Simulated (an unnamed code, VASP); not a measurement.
# Cross-check of LiFePO4 between VASP and the unnamed code

One calculation is typed for both programs; each brings its own data sets and cutoff. How far apart do they land? The structure shown is the end of the unnamed-code relaxation below.

Method: plane waves, with VASP 6.6.1 beside it; electric field gradients at PBEsol, DFT+U and electric field gradients at r2SCAN, in the unnamed code.

### Step 1. The starting structure

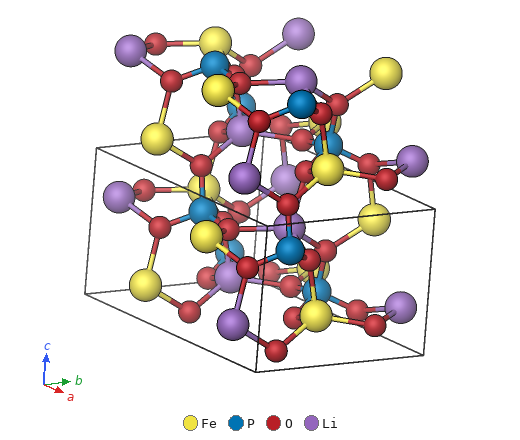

The starting structure, seen slightly off an axis (iron yellow, phosphorus blue, oxygen red, lithium purple). 1×1×2 cells are drawn. Some periodic images of atoms are drawn too.

### Step 2. The unnamed code: relaxation, PBEsol, DFT+U

The unnamed code runs on its default PAW (the set named soft_2) files.

This run makes the geometry at which the two programs are then compared.

Contents of input.yaml:

```yaml
crystal:
  lattice:
    - [10.330478, 0.0, 0.0]
    - [0.0, 6.860979, 0.0]
    - [0.0, 0.0, 5.128523]
  atoms:
    - { symbol: Fe, position: [0.161861, 0.498344, 0.745914], spin: 4.0 }
    - { symbol: Fe, position: [0.338139, 0.998344, 0.245914], spin: 4.0 }
    - { symbol: Fe, position: [0.661861, 0.001656, 0.745914], spin: 4.0 }
    - { symbol: Fe, position: [0.838139, 0.501656, 0.245914], spin: 4.0 }
    - { symbol: P, position: [0.097, 0.744647, 0.249632] }
    - { symbol: P, position: [0.403, 0.244647, 0.749632] }
    - { symbol: P, position: [0.597, 0.755353, 0.249632] }
    - { symbol: P, position: [0.903, 0.255353, 0.749632] }
    - { symbol: O, position: [0.051186, 0.256567, 0.699622] }
    - { symbol: O, position: [0.126801, 0.749352, 0.547687] }
    - { symbol: O, position: [0.154417, 0.930743, 0.122268] }
    - { symbol: O, position: [0.16267, 0.558515, 0.136531] }
    - { symbol: O, position: [0.33733, 0.058515, 0.636531] }
    - { symbol: O, position: [0.345583, 0.430743, 0.622268] }
    - { symbol: O, position: [0.373199, 0.249352, 0.047687] }
    - { symbol: O, position: [0.448814, 0.756567, 0.199622] }
    - { symbol: O, position: [0.551186, 0.243433, 0.699622] }
    - { symbol: O, position: [0.626801, 0.750648, 0.547687] }
    - { symbol: O, position: [0.654417, 0.569257, 0.122268] }
    - { symbol: O, position: [0.66267, 0.941485, 0.136531] }
    - { symbol: O, position: [0.83733, 0.441485, 0.636531] }
    - { symbol: O, position: [0.845583, 0.069257, 0.622268] }
    - { symbol: O, position: [0.873199, 0.250648, 0.047687] }
    - { symbol: O, position: [0.948814, 0.743433, 0.199622] }
    - { symbol: Li, position: [0.147522, 0.998587, 0.744403] }
    - { symbol: Li, position: [0.352478, 0.498587, 0.244403] }
    - { symbol: Li, position: [0.647522, 0.501413, 0.744403] }
    - { symbol: Li, position: [0.852478, 0.001413, 0.244403] }
magnetization:
  spin_polarized: true
kpoints:
  mp_grid: { grid: [2, 3, 4] }
scf:
  lower_state_search: "off"
  occupations: { method: fermi_dirac, width: 0.02 }
hamiltonian:
  xc: pbesol
  hubbard: [{ species: Fe, l: d, u_eff: 4 }]
output:
  efg:
    contact_densities: true
    quadrupole_moments_barn: { O: -0.02558, Li: -0.0401 }
  forces: true
  stress: true
relax:
  f_tol: 0.03
  max_steps: 40
```

The run is started by

```sh
$ dft run input.yaml --threads 8 --pin off --max-ram 16384MiB --backend cpu --events-out ev --progress --plain --runs-dir out
```

Numbers of over 12 decimals in the logs are rounded to 6 here.

Output:

```text
Warning: output.stress: scf.convergence.dr2_threshold = 1e-7 eV (the SCF's general default) is looser than the 2.8e-9 eV advised for a printed stress (1e-10 eV for each atom of the cell: 28). What an SCF threshold leaves in a stress goes as its square root, and in the free energy as the threshold itself, and one threshold admits the most on a small cell: [figures from the program's tests cut] Every solve of this run  [...]
Fe: projections on atomic orbitals take those of the free atom [Ne] 3s2 3p6 3d6 4s2, of charge +0.00 (hamiltonian.pseudopotentials.projection_atoms); the dataset's partial waves leave at most 1.1e-6 of an orbital's norm unspanned inside its sphere
P: projections on atomic orbitals take those of the free atom [Ne] 3s2 3p3, of charge +0.00 (hamiltonian.pseudopotentials.projection_atoms); the dataset's partial waves leave at most 1.0e-7 of an orbital's norm unspanned inside its sphere
O: projections on atomic orbitals take those of the free atom [He] 2s2 2p4, of charge +0.00 (hamiltonian.pseudopotentials.projection_atoms); the dataset's partial waves leave at most 1.9e-8 of an orbital's norm unspanned inside its sphere
Li: projections on atomic orbitals take those of the free atom 1s2 2s1, of charge +0.00 (hamiltonian.pseudopotentials.projection_atoms); the dataset's partial waves leave at most 8.9e-11 of an orbital's norm unspanned inside its sphere
Engine: dft, x86_64-unknown-linux-gnu
Pseudopotentials: kind: paw
Pseudopotential: Fe, paw, valence charge 16, recommended cutoff 420 eV (normal), Fe.paw
Pseudopotential: P, paw, valence charge 5, recommended cutoff 420 eV (normal), P.paw
Pseudopotential: O, paw, valence charge 6, recommended cutoff 420 eV (normal), O.paw
Pseudopotential: Li, paw, valence charge 3, recommended cutoff 420 eV (normal), Li.paw
Functional definition: PBEsol
  exchange = pbesol_x
  correlation = pbesol_c
Crystal: 28 atoms, lattice volume = 363.495 Å³
Basis set: ecut = 420 eV, 7157 PW (Γ), exchange–correlation on 144×96×72 points (8 copies of the dense FFT grid, shifted against one another)
Bands: 132, of which v1, the nominal top of the filled ones, is band 96 counted from 1 (95 counted from 0)
Symmetry: 4 space group operations
Space group: Pna21 (ITA 33), of the structure as read, at distance tolerance 7.1e-5 Å
Magnetic group: BNS 33.144 (UNI 242), of the structure as read, at distance tolerance 7.1e-5 Å
k-points: 12 of 24 (time reversal used)
Non-local potential: Fe, projectors of the file, l = 0: 3, l = 1: 2, l = 2: 3, l = 3: 1
Non-local potential: P, projectors of the file, l = 0: 2, l = 1: 2, l = 2: 2
Non-local potential: O, projectors of the file, l = 0: 2, l = 1: 2, l = 2: 1
Non-local potential: Li, projectors of the file, l = 0: 3, l = 1: 2, l = 2: 1
PAW form: soft (Blöchl's): semilocal exchange-correlation on the pseudo side does not see the compensation charge
PAW frozen core: Fe, regenerated for the run's functional, and the local potential with it (the file was generated under x = pbe(κ = 0.804, μ = 0.219515), c = pbe(β = 0.066725))
PAW frozen core: P, regenerated for the run's functional, and the local potential with it (the file was generated under x = pbe(κ = 0.804, μ = 0.219515), c = pbe(β = 0.066725))
PAW frozen core: O, regenerated for the run's functional, and the local potential with it (the file was generated under x = pbe(κ = 0.804, μ = 0.219515), c = pbe(β = 0.066725))
PAW one-centre angular grid: Fe, 590 points (default); XC on 64 Gauss nodes
PAW one-centre angular grid: P, 110 points (default); XC on 64 Gauss nodes
PAW one-centre angular grid: O, 110 points (default); XC on 64 Gauss nodes
PAW one-centre angular grid: Li, 110 points (default); XC on 64 Gauss nodes
Initial density: superposition of atomic densities (chi_scale 0.1, normalization cell, long waves kept (reshape's long-wave potential 0.21 eV rms))
Starting moments: Σ|m| = 16 μB on 4 of 28 sites
Initial wavefunctions: pseudopotential atomic-orbital guess
[...]
atom  27  Li     0.00643903    -0.00002968     0.00060107
  atom  28  Li    -0.00643903    -0.00002968     0.00060107
  max |Σ_I F_I| component: 5.91e-5 eV/Å
--- Stress (GPa, compression-positive) ---
       -2.480454       0.000000       0.000000
        0.000000      -2.266522       0.000000
        0.000000       0.000000      -2.390644
  P = ⅓ Tr σ = -2.3792 GPa (-23.792 kbar)
--- PAW observables at the nuclei: V_zz in 10²¹ V/m², potentials from the cell's mean, atoms counted from 1 ---
  atom   1  Fe V_zz =   +19.001144   η = 0.1061   by run symmetry: allowed
            electrostatic potential = -3199.136236 V   contact ρ = 100330.928776 e/Å³   contact ρ_s (e/Å³): all electrons -3.610837, valence +5.185914
  atom   2  Fe V_zz =   +19.001144   η = 0.1061   by run symmetry: allowed
            electrostatic potential = -3199.136236 V   contact ρ = 100330.928776 e/Å³   contact ρ_s (e/Å³): all electrons -3.610837, valence +5.185914
  atom   3  Fe V_zz =   +19.001144   η = 0.1061   by run symmetry: allowed
            electrostatic potential = -3199.136236 V   contact ρ = 100330.928776 e/Å³   contact ρ_s (e/Å³): all electrons -3.610837, valence +5.185914
  atom   4  Fe V_zz =   +19.001144   η = 0.1061   by run symmetry: allowed
[...]
electrostatic potential = -618.871314 V   contact ρ = 2142.271915 e/Å³   contact ρ_s (e/Å³): all electrons +0.298364, valence +0.357491
  atom  11  O  V_zz =    +8.477432   η = 0.5324   by run symmetry: allowed   C_q = -5.2435 MHz
            electrostatic potential = -618.953176 V   contact ρ = 2142.448359 e/Å³   contact ρ_s (e/Å³): all electrons +0.338919, valence +0.392315
  atom  12  O  V_zz =    +8.284861   η = 0.3790   by run symmetry: allowed   C_q = -5.1244 MHz
            electrostatic potential = -618.914855 V   contact ρ = 2142.529156 e/Å³   contact ρ_s (e/Å³): all electrons +0.320117, valence +0.375071
  atom  13  O  V_zz =    +8.284861   η = 0.3790   by run symmetry: allowed   C_q = -5.1244 MHz
            electrostatic potential = -618.914855 V   contact ρ = 2142.529156 e/Å³   contact ρ_s (e/Å³): all electrons +0.320117, valence +0.375071
  atom  14  O  V_zz =    +8.477432   η = 0.5324   by run symmetry: allowed   C_q = -5.2435 MHz
            electrostatic potential = -618.953176 V   contact ρ = 2142.448359 e/Å³   contact ρ_s (e/Å³): all electrons +0.338919, valence +0.392315
  atom  15  O  V_zz =    +8.545671   η = 0.4793   by run symmetry: allowed   C_q = -5.2857 MHz
            electrostatic potential = -618.871314 V   contact ρ = 2142.271915 e/Å³   contact ρ_s (e/Å³): all electrons +0.298364, valence +0.357491
  atom  16  O  V_zz =    +8.718054   η = 0.5230   by run symmetry: allowed   C_q = -5.3923 MHz
            electrostatic potential = -618.833342 V   contact ρ = 2142.311955 e/Å³   contact ρ_s (e/Å³): all electrons +0.285769, valence +0.340368
  atom  17  O  V_zz =    +8.718054   η = 0.5230   by run symmetry: allowed   C_q = -5.3923 MHz
            electrostatic potential = -618.833342 V   contact ρ = 2142.311955 e/Å³   contact ρ_s (e/Å³): all electrons +0.285769, valence +0.340368
  atom  18  O  V_zz =    +8.545671   η = 0.4793   by run symmetry: allowed   C_q = -5.2857 MHz
            electrostatic potential = -618.871314 V   contact ρ = 2142.271915 e/Å³   contact ρ_s (e/Å³): all electrons +0.298364, valence +0.357491
  atom  19  O  V_zz =    +8.477432   η = 0.5324   by run symmetry: allowed   C_q = -5.2435 MHz
            electrostatic potential = -618.953176 V   contact ρ = 2142.448359 e/Å³   contact ρ_s (e/Å³): all electrons +0.338919, valence +0.392315
  atom  20  O  V_zz =    +8.284861   η = 0.3790   by run symmetry: allowed   C_q = -5.1244 MHz
            electrostatic potential = -618.914855 V   contact ρ = 2142.529156 e/Å³   contact ρ_s (e/Å³): all electrons +0.320117, valence +0.375071
  atom  21  O  V_zz =    +8.284861   η = 0.3790   by run symmetry: allowed   C_q = -5.1244 MHz
            electrostatic potential = -618.914855 V   contact ρ = 2142.529156 e/Å³   contact ρ_s (e/Å³): all electrons +0.320117, valence +0.375071
  atom  22  O  V_zz =    +8.477432   η = 0.5324   by run symmetry: allowed   C_q = -5.2435 MHz
            electrostatic potential = -618.953176 V   contact ρ = 2142.448359 e/Å³   contact ρ_s (e/Å³): all electrons +0.338919, valence +0.392315
  atom  23  O  V_zz =    +8.545671   η = 0.4793   by run symmetry: allowed   C_q = -5.2857 MHz
            electrostatic potential = -618.871314 V   contact ρ = 2142.271915 e/Å³   contact ρ_s (e/Å³): all electrons +0.298364, valence +0.357491
  atom  24  O  V_zz =    +8.718054   η = 0.5230   by run symmetry: allowed   C_q = -5.3923 MHz
            electrostatic potential = -618.833342 V   contact ρ = 2142.311955 e/Å³   contact ρ_s (e/Å³): all electrons +0.285769, valence +0.340368
  atom  25  Li V_zz =    +0.077321   η = 0.8738   by run symmetry: allowed   C_q = -0.0750 MHz
            electrostatic potential = -167.314027 V   contact ρ = 92.946176 e/Å³   contact ρ_s (e/Å³): all electrons +0.003384, valence +0.003328
  atom  26  Li V_zz =    +0.077321   η = 0.8738   by run symmetry: allowed   C_q = -0.0750 MHz
            electrostatic potential = -167.314027 V   contact ρ = 92.946176 e/Å³   contact ρ_s (e/Å³): all electrons +0.003384, valence +0.003328
  atom  27  Li V_zz =    +0.077321   η = 0.8738   by run symmetry: allowed   C_q = -0.0750 MHz
            electrostatic potential = -167.314027 V   contact ρ = 92.946176 e/Å³   contact ρ_s (e/Å³): all electrons +0.003384, valence +0.003328
  atom  28  Li V_zz =    +0.077321   η = 0.8738   by run symmetry: allowed   C_q = -0.0750 MHz
            electrostatic potential = -167.314027 V   contact ρ = 92.946176 e/Å³   contact ρ_s (e/Å³): all electrons +0.003384, valence +0.003328
Occupation matrices written to <dir>
--- Relaxed structure (5 steps of the walk, 4 accepted, 0 SCFs on fresh bases) ---
  F+E_penalty+E_count = -30551.66815347 eV   max|allowed force component| = 6.439e-3 eV/Å
  atoms:
    - { symbol: Fe, position: [0.157833, 0.496154, 0.744577] }
    - { symbol: Fe, position: [0.342167, 0.996154, 0.244577] }
    - { symbol: Fe, position: [0.657833, 0.00384612, 0.744577] }
    - { symbol: Fe, position: [0.842167, 0.503846, 0.244577] }
    - { symbol: P, position: [0.099536, 0.745322, 0.249727] }
    - { symbol: P, position: [0.400464, 0.245322, 0.749727] }
    - { symbol: P, position: [0.599536, 0.754678, 0.249727] }
    - { symbol: P, position: [0.900464, 0.254678, 0.749727] }
    - { symbol: O, position: [0.049281, 0.253816, 0.706709] }
    - { symbol: O, position: [0.132108, 0.746626, 0.546472] }
    - { symbol: O, position: [0.158801, 0.930123, 0.123129] }
    - { symbol: O, position: [0.161962, 0.559167, 0.130544] }
    - { symbol: O, position: [0.338038, 0.059167, 0.630544] }
    - { symbol: O, position: [0.341199, 0.430123, 0.623129] }
    - { symbol: O, position: [0.367892, 0.246626, 0.046472] }
    - { symbol: O, position: [0.450719, 0.753816, 0.206709] }
    - { symbol: O, position: [0.549281, 0.246184, 0.706709] }
    - { symbol: O, position: [0.632108, 0.753374, 0.546472] }
    - { symbol: O, position: [0.658801, 0.569877, 0.123129] }
    - { symbol: O, position: [0.661962, 0.940833, 0.130544] }
    - { symbol: O, position: [0.838038, 0.440833, 0.630544] }
    - { symbol: O, position: [0.841199, 0.069877, 0.623129] }
    - { symbol: O, position: [0.867892, 0.253374, 0.046472] }
    - { symbol: O, position: [0.950719, 0.746184, 0.206709] }
    - { symbol: Li, position: [0.152606, 0.996983, 0.744899] }
    - { symbol: Li, position: [0.347394, 0.496983, 0.244899] }
    - { symbol: Li, position: [0.652606, 0.503017, 0.744899] }
    - { symbol: Li, position: [0.847394, 0.00301698, 0.244899] }
```

Elapsed: 82 s, on 8 threads of Intel Xeon Platinum 8488C (Sapphire Rapids), shared host; peak memory 2.6 GiB.

(Continued in part 2 of 4.)

[Lines on the potential files, build, host, timing and source positions are cut from VASP's logs without a mark.]

[Logs are printed without paths, hosts, clocks, repeated set-up lines and the standing remarks that a program may print on its own settings, such as how far it seeks lower states.]

[Hosts, paths, dates, database ids (printed as entryN), source tags and the programs' standing remarks are cut or masked in the printed files.]
